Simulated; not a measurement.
**Cs3Pt: a listed cell, distorted in several ways**

How do energy, forces, pressure and gap of Cs3Pt change under random distortions, further strains and shifts, swapped elements? Each case is one self-consistent run.

Computed with an electronic-structure code (DFT PBEsol, scalar-relativistic, plane waves, PAW, unless a step's input says otherwise).

1 further run of the same task is left out (it didn't finish).

## (1) The system as given

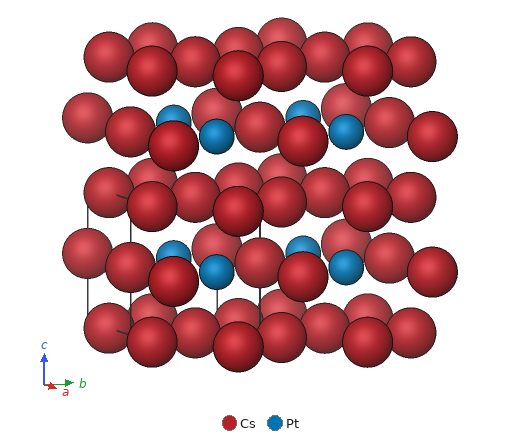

Start, viewed slightly off an axis; caesium red, platinum blue. 2×2×2 cells are drawn. Atoms on the faces are drawn again on the opposite ones.

As a file:

```
Cs Pt
1.0
     5.77765    0.00000    0.00000
     0.00000    5.77765    0.00000
     0.00000    0.00000    5.77765
Cs Pt
3 1
Direct
  0.00000 0.00000 0.50000
  0.00000 0.50000 0.00000
  0.50000 0.00000 0.00000
  0.50000 0.50000 0.50000
```

The structure comes from the Materials Project (structure only).

## (2) Random moves and strain, cell strained

The change: strain xx, yy, zz, yz, xz, xy = +0.4, +1.1, +0.6, -0.5, +0.3, +0.4 %; atoms moved by 0.15 Å root mean square, at most 0.21 Å.

input.yaml reads:

```yaml
crystal:
  lattice:
    - [5.79879921, 0.02114621, 0.0188929253]
    - [0.02114621, 5.841207183, -0.028888265]
    - [0.0188929253, -0.028888265, 5.8128966833]
  atoms:
    - { symbol: Cs, position: [-0.0050972255, 0.0126695044, 0.4717290048] }
    - { symbol: Cs, position: [0.0050816482, 0.5014383003, -0.0038181594] }
    - { symbol: Cs, position: [0.4983072711, 0.0019125413, 0.0371033013] }
    - { symbol: Pt, position: [0.5017083061, 0.483979654, 0.4949858533] }
basis:
  ecutwfc: 420
kpoints:
  mp_grid: { grid: [6, 6, 6] }
hamiltonian:
  xc: pbesol
scf:
  occupations: { method: gaussian, width: 0.1 }
output:
  forces: true
  stress: true
  eigenvalues: true
```

Command:

```
$ dft run input.yaml --threads 1 --pin off --max-ram 1331MiB --backend cpu --events-out ev --progress --plain --runs-dir out
```

The log of the run, shortened:

```text
Warning: RAYON_NUM_THREADS=1 ignored (pool sized by the plan → 1); use --threads N
[...]
Pseudopotentials: kind: paw
Pseudopotential: Cs, paw, valence charge 9, recommended cutoff 420 eV (normal), Cs.paw
Pseudopotential: Pt, paw, valence charge 18, recommended cutoff 420 eV (normal), Pt.paw
Functional definition: PBEsol
[...]
Crystal: 4 atoms, lattice volume = 196.885 Å³
Basis set: ecut = 420 eV, 3865 PW (Γ), exchange–correlation on 80×80×80 points (8 copies of the dense FFT grid, shifted against one another)
Bands: 27, of which v1, the nominal top of the filled ones, is band 23 counted from 1 (22 counted from 0)
Symmetry: 1 space group operations
Space group: P1 (ITA 1), of the structure as read, at distance tolerance 5.8e-5 Å
k-points: 112 of 216 (time reversal used)
[...]
SCF iter   1: F=—  HF=-29140.015421 eV  |F-HF|=—  |Δ(HF+E_count)|=         —  Δρ=1.85e-3  dr2=1.13e-2  ethr=1.77e-3  ⟨swp⟩=6.3  Hψ=13612  notcnv=0
[...]
SCF iter   7: F=-29140.015418 eV  HF=-29140.015418 eV  |F-HF|=1.28e-8  |Δ(HF+E_count)|=   1.05e-7  Δρ=3.15e-6  dr2=3.92e-8  ethr=2.22e-10  ⟨swp⟩=7.7  Hψ=14492  notcnv=0
[...]
SCF converged after 7 iterations
Free energy (F): -29140.015418 eV
[...]
E sigma→0 (E₀):  -29140.011478 eV
Entropy (-TS):   -0.007881 eV (-1.970 meV/atom)
Fermi energy:    6.600772 eV
[...]
--- Forces (eV/Å), atoms counted from 1 ---
  atom   1  Cs    -0.01181934     0.03161085     0.37104397
  atom   2  Cs    -0.00869890     0.00814415    -0.10690462
  atom   3  Cs     0.01996218     0.02602841    -0.13750558
  atom   4  Pt     0.00053504    -0.06553408    -0.12639719
[...]
--- Stress (GPa, compression-positive) ---
       -1.306892      -0.028071      -0.009521
       -0.028071      -1.520961       0.034353
       -0.009521       0.034353      -1.375844
  P = ⅓ Tr σ = -1.4012 GPa (-14.012 kbar)
--- Band table (eV; the first three rows and the last of 112) ---
  k-point 0: bands = ["-89.8187", "-44.0357", "-44.0331", "-44.0313", "-17.0167", "-16.7835", "-16.7785", "-4.3308", "-4.2804", "-4.2590", "-3.5310", "-3.5136", "-3.4995", "-3.2491", "-3.2385", "-3.2023", "3.6379", "5.1824", "5.1841", "5.3065", "5.3206", "5.3233", "5.6335", "8.1342", [...]
[...]
```

Wall time 21 s (1 thread of an x86-64 CPU, shared host); peak memory 0.75 GiB.

## (3) A change within a subgroup

Against the listed cell: strain xx, yy, zz, yz, xz, xy = -2.8, -2.8, -2.8, +6.0, -6.0, -0.8 %; atoms moved by 0.06 Å root mean square, at most 0.08 Å.

input.yaml reads:

```yaml
crystal:
  lattice:
    - [5.6186519894, -0.0459901179, -0.34665918]
    - [-0.0459901179, 5.6186519894, 0.34665918]
    - [-0.34665918, 0.34665918, 5.6151853976]
  atoms:
    - { symbol: Cs, position: [-0.0095026749, -0.0095026749, 0.5] }
    - { symbol: Cs, position: [0.0012319704, 0.5076122145, -0.0080926998] }
    - { symbol: Cs, position: [0.5076122145, 0.0012319704, 0.0080926998] }
    - { symbol: Pt, position: [0.50065849, 0.50065849, 0.5] }
basis:
  ecutwfc: 420
kpoints:
  mp_grid: { grid: [8, 8, 8] }
hamiltonian:
  xc: pbesol
scf:
  occupations: { method: gaussian, width: 0.1 }
output:
  forces: true
  stress: true
  eigenvalues: true
  write_density: true
  write_potential: true
  elf: true
  volumetric_format: npy
```

Command:

```
$ dft run input.yaml --threads 1 --pin off --max-ram 1331MiB --backend cpu --events-out ev --progress --plain --runs-dir out
```

The log of the run, shortened:

```text
Warning: RAYON_NUM_THREADS=1 ignored (pool sized by the plan → 1); use --threads N
[...]
[... 4 set-up lines as earlier in the session ...]
[...]
Crystal: 4 atoms, lattice volume = 175.916 Å³
Basis set: ecut = 420 eV, 3431 PW (Γ), exchange–correlation on 80×80×80 points (8 copies of the dense FFT grid, shifted against one another)
Bands: 27, of which v1, the nominal top of the filled ones, is band 23 counted from 1 (22 counted from 0)
Symmetry: 2 space group operations
Space group: C2 (ITA 5), of the structure as read, at distance tolerance 5.6e-5 Å
k-points: 150 of 512 (time reversal used)
[...]
SCF iter   1: F=—  HF=-29140.099328 eV  |F-HF|=—  |Δ(HF+E_count)|=         —  Δρ=1.52e-3  dr2=6.03e-3  ethr=1.77e-3  ⟨swp⟩=6.4  Hψ=18320  notcnv=0
[...]
SCF iter   8: F=-29140.100315 eV  HF=-29140.100315 eV  |F-HF|=4.13e-8  |Δ(HF+E_count)|=   3.49e-7  Δρ=2.92e-6  dr2=5.29e-8  ethr=2.22e-10  ⟨swp⟩=8.5  Hψ=28234  notcnv=0
[...]
SCF converged after 8 iterations
Free energy (F): -29140.100315 eV
[...]
E sigma→0 (E₀):  -29140.093844 eV
Entropy (-TS):   -0.012942 eV (-3.236 meV/atom)
Fermi energy:    7.761054 eV
[...]
--- Forces (eV/Å), atoms counted from 1 ---
  atom   1  Cs     0.09242300     0.09242300     0.00000000
  atom   2  Cs     0.02785301    -0.14271551     0.07832070
  atom   3  Cs    -0.14271551     0.02785301    -0.07832070
  atom   4  Pt     0.02245048     0.02245048     0.00000000
[...]
--- Stress (GPa, compression-positive) ---
       -0.811018       0.088107       0.756763
        0.088107      -0.811018      -0.756763
        0.756763      -0.756763      -0.492917
  P = ⅓ Tr σ = -0.7050 GPa (-7.050 kbar)
--- Band table (eV; the first three rows and the last of 150) ---
[... band rows left out ...]
[...]
```

Wall time 33 s (1 thread of an x86-64 CPU, shared host); peak memory 0.83 GiB.

Axes a, b and c in the maps are those of this run's conventional cell (a, b, c = 8.041, 7.881, 5.637 Å).

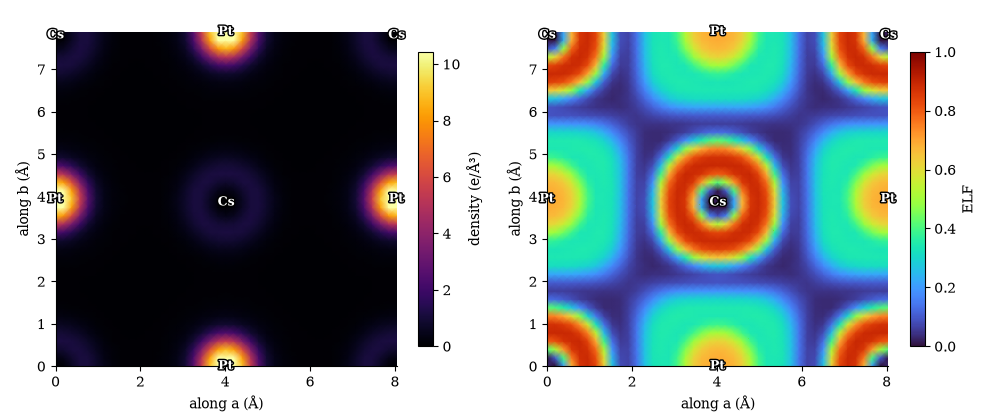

Density (left) and ELF (right) in a lattice plane of the grid's cell (edges 8.04 and 7.88 Å, at 0.500 of the third edge), which holds Cs and Pt. Only atoms in the plane are labelled; the density scale stops at 10.44 e/Å³. Both are smooth fields of the valence electrons: close to the nuclei they are not physical.

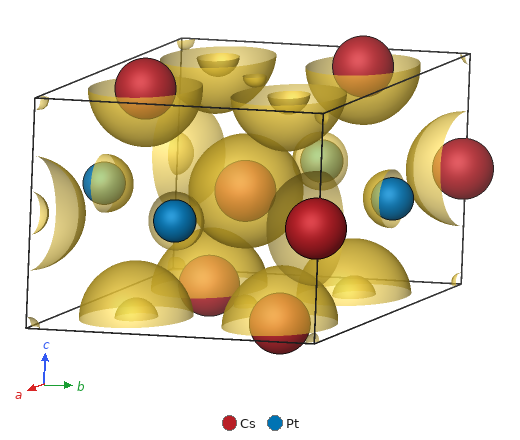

Surface of ELF = 0.55, drawn in one cell.

Outside the cores ELF peaks at 0.61 between the atoms, 2.8 Å from Cs.

## (4) A distortion of lower symmetry

The change: strain xx, yy, zz, yz, xz, xy = -7.0, +1.1, -5.0, -6.0, +0.0, +0.0 %; atoms moved by 0.25 Å root mean square, at most 0.36 Å.

input.yaml reads:

```yaml
crystal:
  lattice:
    - [5.3720039829, 0.0, 0.0]
    - [0.0, 5.8402827585, -0.34665918]
    - [0.0, -0.34665918, 5.4900992102]
  atoms:
    - { symbol: Cs, position: [-0.0625225993, 0.0, 0.5] }
    - { symbol: Cs, position: [-0.0144715572, 0.5, 0.0] }
    - { symbol: Cs, position: [0.5527567653, 0.0, 0.0] }
    - { symbol: Pt, position: [0.5242373912, 0.5, 0.5] }
basis:
  ecutwfc: 420
kpoints:
  mp_grid: { grid: [8, 6, 8] }
hamiltonian:
  xc: pbesol
scf:
  occupations: { method: gaussian, width: 0.1 }
output:
  forces: true
  stress: true
  eigenvalues: true
```

Command:

```
$ dft run input.yaml --threads 1 --pin off --max-ram 1331MiB --backend cpu --events-out ev --progress --plain --runs-dir out
```

The log of the run, shortened:

```text
Warning: RAYON_NUM_THREADS=1 ignored (pool sized by the plan → 1); use --threads N
[...]
[... 4 set-up lines as earlier in the session ...]
[...]
Crystal: 4 atoms, lattice volume = 171.601 Å³
Basis set: ecut = 420 eV, 3353 PW (Γ), exchange–correlation on 72×80×80 points (8 copies of the dense FFT grid, shifted against one another)
Bands: 27, of which v1, the nominal top of the filled ones, is band 23 counted from 1 (22 counted from 0)
[... 1 set-up line as earlier in the session ...]
Space group: P2 (ITA 3), of the structure as read, at distance tolerance 5.6e-5 Å
k-points: 130 of 384 (time reversal used)
[...]
SCF iter   1: F=—  HF=-29139.929633 eV  |F-HF|=—  |Δ(HF+E_count)|=         —  Δρ=1.82e-3  dr2=7.85e-3  ethr=1.77e-3  ⟨swp⟩=6.8  Hψ=16225  notcnv=0
[...]
SCF iter   8: F=-29139.930244 eV  HF=-29139.930244 eV  |F-HF|=3.69e-8  |Δ(HF+E_count)|=   6.92e-8  Δρ=3.66e-6  dr2=7.13e-8  ethr=2.22e-10  ⟨swp⟩=6.4  Hψ=15613  notcnv=0
[...]
SCF converged after 8 iterations
Free energy (F): -29139.930244 eV
[...]
E sigma→0 (E₀):  -29139.923930 eV
Entropy (-TS):   -0.012629 eV (-3.157 meV/atom)
Fermi energy:    8.011068 eV
[...]
--- Forces (eV/Å), atoms counted from 1 ---
  atom   1  Cs     0.59598661     0.00000000    -0.00000000
  atom   2  Cs     0.27992171     0.00000000    -0.00000000
  atom   3  Cs    -0.98616141     0.00000000     0.00000000
  atom   4  Pt     0.11043948     0.00000000    -0.00000000
[...]
--- Stress (GPa, compression-positive) ---
        0.326806      -0.000000      -0.000000
       -0.000000      -1.295152       0.498391
       -0.000000       0.498391       0.717326
  P = ⅓ Tr σ = -0.0837 GPa (-0.837 kbar)
--- Band table (eV; the first three rows and the last of 130) ---
[... band rows left out ...]
[...]
```

Run time: 22 s. Hardware: 1 thread of an x86-64 CPU, shared host; peak memory 0.75 GiB.

## (5) Substitution of an element, cell strained: Cs → K, first probe

The change: K takes all sites of Cs, and lengths are scaled by 0.915 as a first guess of the size; strain xx, yy, zz, yz, xz, xy = +0.8, +0.8, +0.8, +0.0, +0.0, +0.0 %.

input.yaml reads:

```yaml
crystal:
  lattice:
    - [5.327547712, 0.0, 0.0]
    - [0.0, 5.327547712, 0.0]
    - [0.0, 0.0, 5.327547712]
  atoms:
    - { symbol: K, position: [0.0, 0.0, 0.5] }
    - { symbol: K, position: [0.0, 0.5, 0.0] }
    - { symbol: K, position: [0.5, 0.0, 0.0] }
    - { symbol: Pt, position: [0.5, 0.5, 0.5] }
basis:
  ecutwfc: 420
kpoints:
  mp_grid: { grid: [4, 4, 4] }
hamiltonian:
  xc: pbesol
scf:
  occupations: { method: gaussian, width: 0.1 }
output:
  forces: true
  stress: true
  eigenvalues: true
```

Command:

```
$ dft run input.yaml --threads 1 --pin off --max-ram 1331MiB --backend cpu --events-out ev --progress --plain --runs-dir out
```

The log of the run, shortened:

```text
[...]
SCF converged after 8 iterations
Free energy (F): -16930.690169 eV
[...]
E sigma→0 (E₀):  -16930.677274 eV
Entropy (-TS):   -0.025790 eV (-6.447 meV/atom)
Fermi energy:    5.266884 eV
[...]
--- Forces (eV/Å), atoms counted from 1 ---
  atom   1  K      0.00000000     0.00000000     0.00000000
  atom   2  K      0.00000000    -0.00000000     0.00000000
  atom   3  K     -0.00000000    -0.00000000     0.00000000
  atom   4  Pt     0.00000000    -0.00000000    -0.00000000
[...]
--- Stress (GPa, compression-positive) ---
       -1.473864       0.000000       0.000000
        0.000000      -1.473864       0.000000
        0.000000       0.000000      -1.473864
  P = ⅓ Tr σ = -1.4739 GPa (-14.739 kbar)
--- Band table (eV; the first three rows and the last of 10) ---
  k-point 0: bands = ["-90.9943", "-45.2100", "-45.2100", "-45.2100", "-26.1620", "-26.0935", "-26.0935", "-9.9207", "-9.9207", "-9.9207", "-9.5969", "-9.5969", "-9.5969", "-9.5414", "-9.5414", "-9.5414", "1.9725", "3.9977", "3.9977", "4.2084", "4.2084", "4.2084", "5.2909", "8.2097", [...]
[...]
```

It took 1.1 s on 1 thread of an x86-64 CPU, shared host; peak memory 0.43 GiB.

[end of part 1 of 2]
